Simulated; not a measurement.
# W: geometry relaxation (part 1 of 2)

- system: W (1 atom in the cell)
- method: DFT PBE, scalar-relativistic, plane waves, PAW, no spin polarisation

The structure derives from an entry of the Crystallography Open Database. It belongs to a series of runs on one base structure; here: film's bulk on the substrate's plane, third vector and atoms relaxed. Figures and captions count atoms from 1; the log counts them from 0 in places.

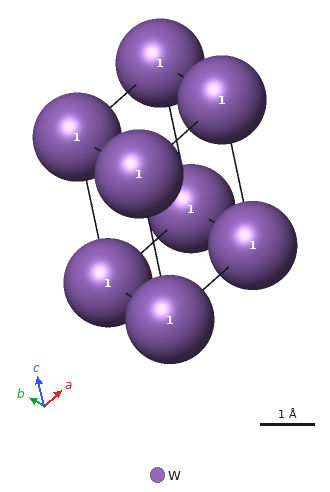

The structure as given in the input (spheres-only view of the reduced cell, seen slightly off an axis; atoms are numbered from 1 in the order of the input). An atom can appear more than once, as a periodic image.

### Summary

| quantity | value |
| --- | --- |
| outcome | converged |
| space group (tolerance 0.01 Å) | Fm-3m (225) → C2/m (12) |
| electrons treated | 14 |
| free energy | −10384.4169 eV |
| Fermi energy | 21.278 eV |
| gap on the k-point mesh | none (metallic) |
| pressure | −0.76 GPa |
| final volume | 16.55 Å³ |
| largest force (length of the vector) at the end | under 0.001 eV/Å |
| final cell | a = 2.857 Å, b = 2.857 Å, c = 2.666 Å, α = 90.00°, β = 65.52°, γ = 120.00° |
| hardware | 1 thread of Intel Xeon @ 2.50GHz (Skylake/Cascade Lake), 192 GiB of memory available, shared host |
| wall time | 99 s |
| peak memory | 0.48 GiB |

Warnings of the run: the k-point mesh lowers the symmetry that the run can use. Spin–orbit coupling is left out, which matters for W.

### Input
```yaml
crystal:
  lattice:
    - [2.857151384, 0.0, 0.0]
    - [-1.428575692, 2.474365681, 0.0]
    - [1.428575692, 0.8247885603, 2.3282638566]
  atoms:
    - { symbol: W, position: [0.0, 0.0, 0.0] }
basis:
  ecutwfc: 420
kpoints:
  mp_grid: { grid: [12, 12, 15] }
hamiltonian:
  xc: pbe
scf:
  occupations: { method: gaussian, width: 0.1 }
output:
  forces: true
  stress: true
  eigenvalues: true
  write_density: true
  write_potential: true
  elf: true
  volumetric_format: npy
relax:
  adjacent_minimum: "off"
  f_tol: 0.01
  max_steps: 50
  cell: { fix: [a, b, gamma], stress_tol: 0.1 }
```

Run as:
```bash
dft run input.yaml --threads 1 --pin off --max-ram 2560MiB --backend cpu --events-out ev --progress --plain --runs-dir out
```

### Output
```
Warning: crystal.symmetry: narrowed to the stabiliser of the k-point mesh — unitary ops 12 → 4; excluded 8 operations that carry a point of the 12×12×15 mesh (shift [0, 0, 0]) off the mesh (the run samples exactly the mesh kpoints.mp_grid names, as under crystal.symmetry.detect: false, and its converged state has the mesh's symmetry, not the crystal's; ε∞, the Born charges and the force constants of a linear response (`dielectric:` by the response, `phonons.method: dfpt`) are averaged over those of the crystal's operations that the state keeps within a tolerance, where `mesh_tensors`, `unaveraged_element` or `gamma_mean_max_change_ev_ang2` stands beside them; a row that `dielectric.field_direction` solves alone is averaged likewise, with nothing beside; a Γ-centred mesh of equal divisions is mapped onto itself by every operation and keeps the whole group, as does a half-shifted one under kpoints.further_shifts: images)
Engine: dft, x86_64-unknown-linux-gnu
Pseudopotentials: kind: paw
Pseudopotential: W, paw, valence charge 14, recommended cutoff 420 eV (normal), W.paw
Functional definition: PBE
  parameter kappa = 0.804
  parameter beta = 0.06672455060314922
  exchange = pbe_x(kappa = kappa, mu = beta*pi^2/3)
  correlation = pbe_c(beta = beta)
Crystal: 1 atoms, lattice volume = 16.460 Å³
Basis set: ecut = 420 eV, 331 PW (Γ), exchange–correlation on 40×40×40 points (8 copies of the dense FFT grid, shifted against one another)
Bands: 11, of which v1, the nominal top of the filled ones, is band 7 counted from 1 (6 counted from 0)
Symmetry: 4 space group operations
k-points: 589 of 2160
Non-local potential: W, projectors of the file, l = 0: 3, l = 1: 2, l = 2: 2, l = 3: 1
PAW form: soft (Blöchl's): semilocal exchange-correlation on the pseudo side does not see the compensation charge
PAW one-centre angular grid: W, 590 points (default); XC on 64 Gauss nodes
Initial density: superposition of atomic densities (neutral atoms: chi_scale 0, normalization atom), corrected by the library's trained network
Initial wavefunctions: pseudopotential atomic-orbital guess
Functional: x = pbe(κ = 0.804, μ = 0.2195149727645171), c = pbe(β = 0.06672455060314922)
SCF iter   1: F=—  HF=-10384.343411 eV  |F-HF|=—  |Δ(HF+E_count)|=         —  Δρ=3.24e-3  dr2=1.49e-3  ethr=1.77e-3  ⟨swp⟩=5.0  Hψ=34619  notcnv=0
preconditioner: auto → none  [metal: Δε(μ)=0.006 eV  Ē_g=8.484 eV  σ=0.100 eV  W_gap=0.04  n_scr=0 (ndim 8)  ℏωp=22.4 eV  f_vac=0.000  D(μ)=1.36/eV (n_scr^D=14)]
SCF iter   2: F=—  HF=-10384.342727 eV  |F-HF|=—  |Δ(HF+E_count)|=   6.84e-4  Δρ=1.09e-3  dr2=8.92e-5  ethr=1.07e-5  ⟨swp⟩=2.2  Hψ=12800  notcnv=0
SCF iter   3: F=—  HF=-10384.342744 eV  |F-HF|=—  |Δ(HF+E_count)|=   1.70e-5  Δρ=3.43e-4  dr2=5.78e-6  ethr=6.37e-7  ⟨swp⟩=2.2  Hψ=9520  notcnv=0
iter 4 did not close the SCF: its close was put off for the readings that it lacked (scf_convergence_deferred on its scf_iter line)
SCF iter   4: F=-10384.342748 eV  HF=-10384.342748 eV  |F-HF|=2.19e-8  |Δ(HF+E_count)|=   4.25e-6  Δρ=2.06e-5  dr2=3.16e-8  ethr=4.13e-8  ⟨swp⟩=2.0  Hψ=10001  notcnv=0
iter 5 did not close the SCF: its close was put off for the readings that it lacked (scf_convergence_deferred on its scf_iter line)
SCF iter   5: F=-10384.342748 eV  HF=-10384.342748 eV  |F-HF|=6.46e-10  |Δ(HF+E_count)|=   1.34e-8  Δρ=4.43e-6  dr2=6.54e-10  ethr=2.26e-10  ⟨swp⟩=2.0  Hψ=10139  notcnv=0
SCF iter   6: F=-10384.342748 eV  HF=-10384.342748 eV  |F-HF|=1.46e-11  |Δ(HF+E_count)|=  7.53e-10  Δρ=5.92e-7  dr2=3.70e-11  ethr=4.67e-12  ⟨swp⟩=5.1  Hψ=30981  notcnv=0
SCF 1 converged in 6 iterations: F = -10384.342748 eV  dr2 = 3.70e-11
  greatest PAW one-centre occupation: 1.000 electrons in one spin orbital (limit 2), on the W atom at site 0 (counted from 0), in its partial waves of l = 0
relax step   1: F+E_penalty+E_count = -10384.34274829 eV  Δ(F+E_penalty+E_count) = +0.000e0 eV  max|allowed force component| = 0.000e0 eV/Å  Δτ_max = 0.0000 Å  P = -0.561 GPa  Ω = 16.460 Å³  fix = [a, b, gamma]  reactions: a -0.297, b -0.480 GPa; gamma -0.106 GPa/rad  (6 SCF iters, accepted)
Crystal: 1 atoms, lattice volume = 16.370 Å³
Initial density: handed on by an earlier stage of this run
Initial wavefunctions: those handed on with the density
iter 1 solved again at ethr=1.38e-6 eV; its pass at ethr=3.10e-3 eV (dr2=1.93e-4 eV) is discarded
SCF iter   1: F=—  HF=-10384.343354 eV  |F-HF|=—  |Δ(HF+E_count)|=         —  Δρ=1.75e-3  dr2=2.36e-4  ethr=1.38e-6  ⟨swp⟩=2.0  Hψ=43742  notcnv=0
preconditioner: auto → none  [metal: Δε(μ)=0.001 eV  Ē_g=8.546 eV  σ=0.100 eV  W_gap=0.00  n_scr=0 (ndim 8)  ℏωp=22.5 eV  f_vac=0.000  D(μ)=1.33/eV (n_scr^D=14)]
SCF iter   2: F=—  HF=-10384.343307 eV  |F-HF|=—  |Δ(HF+E_count)|=   4.70e-5  Δρ=7.77e-4  dr2=3.21e-5  ethr=1.38e-6  ⟨swp⟩=1.0  Hψ=6485  notcnv=0
SCF iter   3: F=—  HF=-10384.343301 eV  |F-HF|=—  |Δ(HF+E_count)|=   5.56e-6  Δρ=1.43e-4  dr2=1.22e-6  ethr=2.29e-7  ⟨swp⟩=1.0  Hψ=6479  notcnv=0
SCF iter   4: F=-10384.343301 eV  HF=-10384.343301 eV  |F-HF|=4.59e-9  |Δ(HF+E_count)|=   1.52e-7  Δρ=7.91e-6  dr2=9.22e-9  ethr=7.14e-10  ⟨swp⟩=9.6  Hψ=40222  notcnv=0
SCF 2 converged in 4 iterations: F = -10384.343301 eV  dr2 = 9.22e-9
relax step   2: F+E_penalty+E_count = -10384.34330119 eV  Δ(F+E_penalty+E_count) = -5.529e-4 eV  max|allowed force component| = 0.000e0 eV/Å  Δτ_max = 0.0000 Å  P = +1.034 GPa  Ω = 16.370 Å³  energy of the carried Pulay correction = +3.563e-5 eV  fix = [a, b, gamma]  reactions: a +2.384, b +1.336 GPa; gamma -0.606 GPa/rad  (4 SCF iters, dr2 threshold 1.00e-7 eV, accepted)
Crystal: 1 atoms, lattice volume = 15.714 Å³
Basis set: ecut = 420 eV, 317 PW (Γ), exchange–correlation on 40×40×40 points (8 copies of the dense FFT grid, shifted against one another)
iter 1 solved again at ethr=7.53e-5 eV; its pass at ethr=3.10e-3 eV (dr2=1.05e-2 eV) is discarded
SCF iter   1: F=—  HF=-10384.345365 eV  |F-HF|=—  |Δ(HF+E_count)|=         —  Δρ=1.23e-2  dr2=1.08e-2  ethr=7.53e-5  ⟨swp⟩=1.0  Hψ=46431  notcnv=0
preconditioner: auto → none  [metal: Δε(μ)=0.007 eV  Ē_g=8.939 eV  σ=0.100 eV  W_gap=0.04  n_scr=0 (ndim 8)  ℏωp=22.9 eV  f_vac=0.000  D(μ)=0.88/eV (n_scr^D=10)]
SCF iter   2: F=—  HF=-10384.343231 eV  |F-HF|=—  |Δ(HF+E_count)|=   2.13e-3  Δρ=5.63e-3  dr2=1.68e-3  ethr=7.53e-5  ⟨swp⟩=1.0  Hψ=6479  notcnv=0
SCF iter   3: F=—  HF=-10384.343080 eV  |F-HF|=—  |Δ(HF+E_count)|=   1.51e-4  Δρ=7.63e-4  dr2=2.82e-5  ethr=1.20e-5  ⟨swp⟩=1.0  Hψ=6479  notcnv=0
SCF iter   4: F=—  HF=-10384.343082 eV  |F-HF|=—  |Δ(HF+E_count)|=   1.91e-6  Δρ=5.24e-5  dr2=2.30e-7  ethr=2.02e-7  ⟨swp⟩=1.7  Hψ=7725  notcnv=0
SCF iter   5: F=-10384.343082 eV  HF=-10384.343082 eV  |F-HF|=6.35e-10  |Δ(HF+E_count)|=   7.23e-9  Δρ=1.41e-5  dr2=9.64e-9  ethr=7.14e-10  ⟨swp⟩=9.6  Hψ=43438  notcnv=0
SCF 3 converged in 5 iterations: F = -10384.343082 eV  dr2 = 9.64e-9
relax step   3: F+E_penalty+E_count = -10384.34308153 eV  Δ(F+E_penalty+E_count) = +2.197e-4 eV  max|allowed force component| = 0.000e0 eV/Å  Δτ_max = 0.0000 Å  P = +14.525 GPa  Ω = 15.714 Å³  energy of the carried Pulay correction = +3.028e-4 eV  fix = [a, b, gamma]  (5 SCF iters, dr2 threshold 1.00e-7 eV, rejected (line search))
Crystal: 1 atoms, lattice volume = 16.135 Å³
Basis set: ecut = 420 eV, 323 PW (Γ), exchange–correlation on 40×40×40 points (8 copies of the dense FFT grid, shifted against one another)
iter 1 solved again at ethr=2.37e-5 eV; its pass at ethr=3.10e-3 eV (dr2=3.31e-3 eV) is discarded
SCF iter   1: F=—  HF=-10384.350837 eV  |F-HF|=—  |Δ(HF+E_count)|=         —  Δρ=6.38e-3  dr2=3.35e-3  ethr=2.37e-5  ⟨swp⟩=1.0  Hψ=46779  notcnv=0
preconditioner: auto → none  [metal: Δε(μ)=0.002 eV  Ē_g=8.681 eV  σ=0.100 eV  W_gap=0.01  n_scr=0 (ndim 8)  ℏωp=22.6 eV  f_vac=0.000  D(μ)=1.15/eV (n_scr^D=14)]
SCF iter   2: F=—  HF=-10384.350125 eV  |F-HF|=—  |Δ(HF+E_count)|=   7.13e-4  Δρ=2.79e-3  dr2=4.32e-4  ethr=2.37e-5  ⟨swp⟩=1.0  Hψ=6479  notcnv=0
SCF iter   3: F=—  HF=-10384.350092 eV  |F-HF|=—  |Δ(HF+E_count)|=   3.29e-5  Δρ=5.14e-4  dr2=1.32e-5  ethr=3.09e-6  ⟨swp⟩=1.0  Hψ=6479  notcnv=0
SCF iter   4: F=—  HF=-10384.350091 eV  |F-HF|=—  |Δ(HF+E_count)|=   2.53e-7  Δρ=2.68e-5  dr2=6.21e-8  ethr=9.44e-8  ⟨swp⟩=1.0  Hψ=6499  notcnv=0
SCF iter   5: F=—  HF=-10384.350092 eV  |F-HF|=—  |Δ(HF+E_count)|=   8.31e-7  Δρ=6.96e-6  dr2=3.43e-9  ethr=4.43e-10  ⟨swp⟩=2.6  Hψ=10365  notcnv=0
SCF iter   6: F=—  HF=-10384.350092 eV  |F-HF|=—  |Δ(HF+E_count)|=  2.62e-10  Δρ=9.92e-7  dr2=6.50e-11  ethr=2.45e-11  ⟨swp⟩=2.8  Hψ=10256  notcnv=0
SCF iter   7: F=-10384.350092 eV  HF=-10384.350092 eV  |F-HF|=1.82e-12  |Δ(HF+E_count)|=  5.46e-12  Δρ=2.33e-7  dr2=2.02e-12  ethr=1.00e-12  ⟨swp⟩=6.0  Hψ=24724  notcnv=0
SCF 4 converged in 7 iterations: F = -10384.350092 eV  dr2 = 2.02e-12
relax step   4: F+E_penalty+E_count = -10384.35009219 eV  Δ(F+E_penalty+E_count) = -6.791e-3 eV  max|allowed force component| = 0.000e0 eV/Å  Δτ_max = 0.0000 Å  P = +5.555 GPa  Ω = 16.135 Å³  energy of the carried Pulay correction = +1.304e-4 eV  fix = [a, b, gamma]  reactions: a +9.153, b +5.657 GPa; gamma -2.018 GPa/rad  (7 SCF iters, accepted)
Crystal: 1 atoms, lattice volume = 16.022 Å³
Basis set: ecut = 420 eV, 315 PW (Γ), exchange–correlation on 40×40×40 points (8 copies of the dense FFT grid, shifted against one another)
iter 1 solved again at ethr=2.71e-5 eV; its pass at ethr=3.10e-3 eV (dr2=3.80e-3 eV) is discarded
SCF iter   1: F=—  HF=-10384.373628 eV  |F-HF|=—  |Δ(HF+E_count)|=         —  Δρ=7.49e-3  dr2=3.89e-3  ethr=2.71e-5  ⟨swp⟩=1.0  Hψ=45671  notcnv=0
preconditioner: auto → none  [metal: Δε(μ)=0.003 eV  Ē_g=8.767 eV  σ=0.100 eV  W_gap=0.02  n_scr=0 (ndim 8)  ℏωp=22.7 eV  f_vac=0.000  D(μ)=1.05/eV (n_scr^D=14)]
SCF iter   2: F=—  HF=-10384.372958 eV  |F-HF|=—  |Δ(HF+E_count)|=   6.70e-4  Δρ=3.46e-3  dr2=6.63e-4  ethr=2.71e-5  ⟨swp⟩=1.0  Hψ=6479  notcnv=0
SCF iter   3: F=—  HF=-10384.372906 eV  |F-HF|=—  |Δ(HF+E_count)|=   5.22e-5  Δρ=3.84e-4  dr2=7.97e-6  ethr=4.74e-6  ⟨swp⟩=1.0  Hψ=6479  notcnv=0
SCF iter   4: F=—  HF=-10384.372908 eV  |F-HF|=—  |Δ(HF+E_count)|=   1.59e-6  Δρ=3.01e-5  dr2=7.10e-8  ethr=7.14e-10  ⟨swp⟩=8.0  Hψ=45262  notcnv=0
SCF iter   5: F=-10384.372908 eV  HF=-10384.372908 eV  |F-HF|=4.98e-10  |Δ(HF+E_count)|=   6.14e-9  Δρ=6.75e-6  dr2=1.72e-9  ethr=5.07e-10  ⟨swp⟩=6.0  Hψ=34519  notcnv=0
SCF 5 converged in 5 iterations: F = -10384.372908 eV  dr2 = 1.72e-9
relax step   5: F+E_penalty+E_count = -10384.37290771 eV  Δ(F+E_penalty+E_count) = -2.282e-2 eV  max|allowed force component| = 0.000e0 eV/Å  Δτ_max = 0.0000 Å  P = +8.115 GPa  Ω = 16.022 Å³  energy of the carried Pulay correction = +1.764e-4 eV  fix = [a, b, gamma]  reactions: a +12.136, b +6.846 GPa; gamma -3.054 GPa/rad  (5 SCF iters, dr2 threshold 1.00e-7 eV, accepted)
Crystal: 1 atoms, lattice volume = 15.994 Å³
Basis set: ecut = 420 eV, 311 PW (Γ), exchange–correlation on 40×40×40 points (8 copies of the dense FFT grid, shifted against one another)
iter 1 solved again at ethr=3.23e-5 eV; its pass at ethr=3.10e-3 eV (dr2=4.53e-3 eV) is discarded
SCF iter   1: F=—  HF=-10384.396736 eV  |F-HF|=—  |Δ(HF+E_count)|=         —  Δρ=7.27e-3  dr2=4.71e-3  ethr=3.23e-5  ⟨swp⟩=1.0  Hψ=46338  notcnv=0
preconditioner: auto → none  [metal: Δε(μ)=0.003 eV  Ē_g=8.816 eV  σ=0.100 eV  W_gap=0.02  n_scr=4 (ndim 8)  ℏωp=22.7 eV  f_vac=0.000  D(μ)=0.81/eV (n_scr^D=10)]
SCF iter   2: F=—  HF=-10384.395509 eV  |F-HF|=—  |Δ(HF+E_count)|=   1.23e-3  Δρ=3.04e-3  dr2=5.65e-4  ethr=3.23e-5  ⟨swp⟩=1.0  Hψ=6484  notcnv=0
SCF iter   3: F=—  HF=-10384.395452 eV  |F-HF|=—  |Δ(HF+E_count)|=   5.71e-5  Δρ=5.68e-4  dr2=1.65e-5  ethr=4.04e-6  ⟨swp⟩=1.0  Hψ=6479  notcnv=0
SCF iter   4: F=—  HF=-10384.395453 eV  |F-HF|=—  |Δ(HF+E_count)|=   1.64e-6  Δρ=3.85e-5  dr2=1.85e-7  ethr=1.18e-7  ⟨swp⟩=1.4  Hψ=7246  notcnv=0
SCF iter   5: F=-10384.395453 eV  HF=-10384.395453 eV  |F-HF|=2.47e-10  |Δ(HF+E_count)|=   2.17e-8  Δρ=1.06e-5  dr2=5.22e-9  ethr=7.14e-10  ⟨swp⟩=9.7  Hψ=43726  notcnv=0
SCF 6 converged in 5 iterations: F = -10384.395453 eV  dr2 = 5.22e-9
relax step   6: F+E_penalty+E_count = -10384.39545319 eV  Δ(F+E_penalty+E_count) = -2.255e-2 eV  max|allowed force component| = 0.000e0 eV/Å  Δτ_max = 0.0000 Å  P = +9.214 GPa  Ω = 15.994 Å³  energy of the carried Pulay correction = +1.878e-4 eV  fix = [a, b, gamma]  reactions: a +12.184, b +4.323 GPa; gamma -4.539 GPa/rad  (5 SCF iters, dr2 threshold 1.00e-7 eV, accepted)
Crystal: 1 atoms, lattice volume = 16.651 Å³
Basis set: ecut = 420 eV, 329 PW (Γ), exchange–correlation on 40×40×40 points (8 copies of the dense FFT grid, shifted against one another)
iter 1 solved again at ethr=5.18e-5 eV; its pass at ethr=3.10e-3 eV (dr2=7.25e-3 eV) is discarded
SCF iter   1: F=—  HF=-10384.417774 eV  |F-HF|=—  |Δ(HF+E_count)|=         —  Δρ=9.25e-3  dr2=7.43e-3  ethr=5.18e-5  ⟨swp⟩=1.0  Hψ=46249  notcnv=0
preconditioner: auto → none  [metal: Δε(μ)=0.005 eV  Ē_g=8.463 eV  σ=0.100 eV  W_gap=0.03  n_scr=4 (ndim 8)  ℏωp=22.3 eV  f_vac=0.000  D(μ)=0.76/eV (n_scr^D=8)]
SCF iter   2: F=—  HF=-10384.415940 eV  |F-HF|=—  |Δ(HF+E_count)|=   1.83e-3  Δρ=3.90e-3  dr2=8.55e-4  ethr=5.18e-5  ⟨swp⟩=1.0  Hψ=6480  notcnv=0
SCF iter   3: F=—  HF=-10384.415879 eV  |F-HF|=—  |Δ(HF+E_count)|=   6.06e-5  Δρ=7.92e-4  dr2=2.97e-5  ethr=6.11e-6  ⟨swp⟩=1.0  Hψ=6479  notcnv=0
SCF iter   4: F=—  HF=-10384.415884 eV  |F-HF|=—  |Δ(HF+E_count)|=   4.59e-6  Δρ=3.17e-5  dr2=9.70e-8  ethr=7.14e-10  ⟨swp⟩=9.3  Hψ=48738  notcnv=0
SCF iter   5: F=-10384.415884 eV  HF=-10384.415884 eV  |F-HF|=3.87e-10  |Δ(HF+E_count)|=   1.74e-8  Δρ=9.09e-6  dr2=4.26e-9  ethr=6.93e-10  ⟨swp⟩=6.0  Hψ=34947  notcnv=0
SCF 7 converged in 5 iterations: F = -10384.415884 eV  dr2 = 4.26e-9
relax step   7: F+E_penalty+E_count = -10384.41588360 eV  Δ(F+E_penalty+E_count) = -2.043e-2 eV  max|allowed force component| = 0.000e0 eV/Å  Δτ_max = 0.0000 Å  P = -2.371 GPa  Ω = 16.651 Å³  energy of the carried Pulay correction = -7.519e-5 eV  fix = [a, b, gamma]  reactions: a -1.543, b -3.656 GPa; gamma -1.220 GPa/rad  (5 SCF iters, dr2 threshold 1.00e-7 eV, accepted)
```
